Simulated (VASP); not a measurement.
**Ni: density, localisation and related maps**

```
Ni
1.0
     2.76743    0.00000    0.00000
     0.00000    2.76743    0.00000
     0.00000    0.00000    2.76743
Ni
2
Direct
  0.00000 0.00000 0.00000
  0.50000 0.50000 0.50000
```

Space group Im-3m; a structure from a database of computed crystals, not necessarily the ambient phase; computed pressure about 5 GPa in this cell; spin-polarised.

All numbers below come from VASP, Kohn-Sham DFT of a periodic cell, PBE, VASP PAW PBE potentials, materialsproject.

In a PAW calculation such maps are meaningful between the atoms, not at the nuclei.

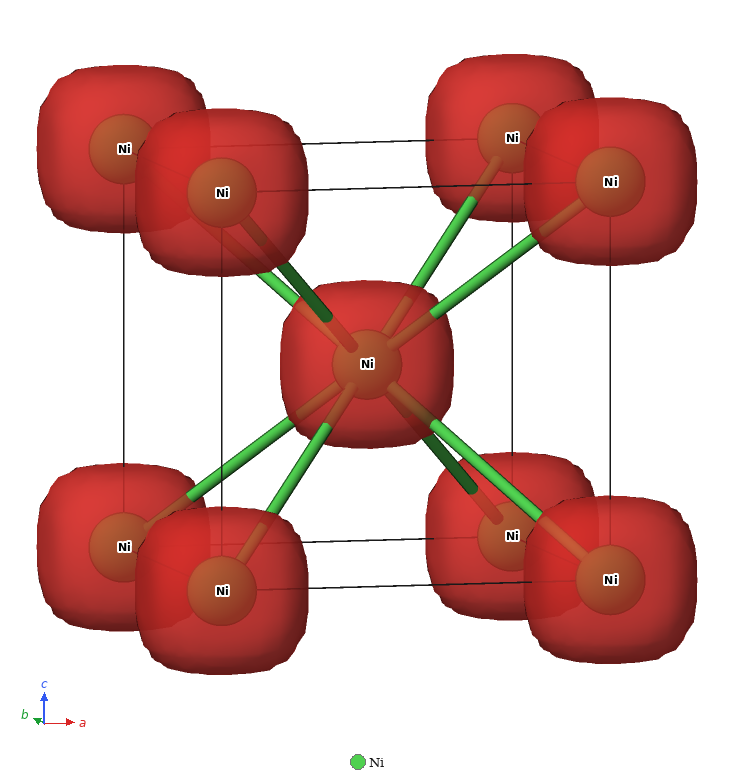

Figure 1. Isosurfaces of the magnetisation density (up minus down) at +0.15 (red) and −0.15 e/Å³ (blue), seen slightly off an axis. Sticks mark near contacts.

Q: Where is the spin, and how is it ordered?

A: The spin density sits on Ni: +0.6 μB (×2) in one cell of 2 atoms: parallel moments, as they must be, since the calculation's own cell holds one magnetic site. The cell of the calculation (1 atoms) carries 0.6 μB of net spin moment. Only one sign reaches the isovalue.

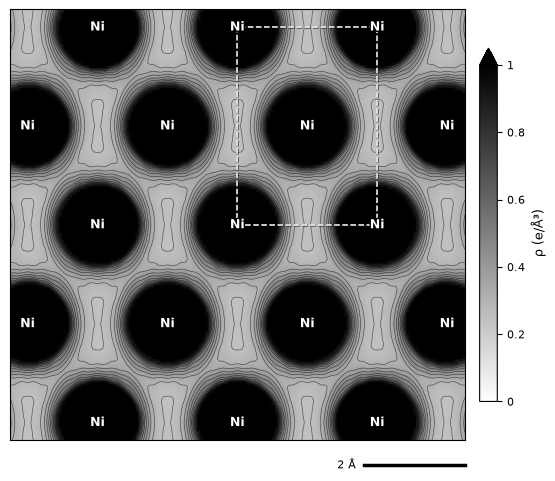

Figure 2. Valence electron density on the (011) plane of the conventional cell.

Q: What does the map show?

A: The section cuts through Ni sites.
Ni–Ni (2.40 Å): ρ is about 0.34 e/Å³ halfway.
Between the atoms the lowest density in this plane is 0.24 e/Å³.

Time and hardware: the PBE single point behind this took 33 s (wall time) on one MPI rank of Intel Xeon Platinum 8488C (Sapphire Rapids). The host was shared with other jobs, which can slow a run.
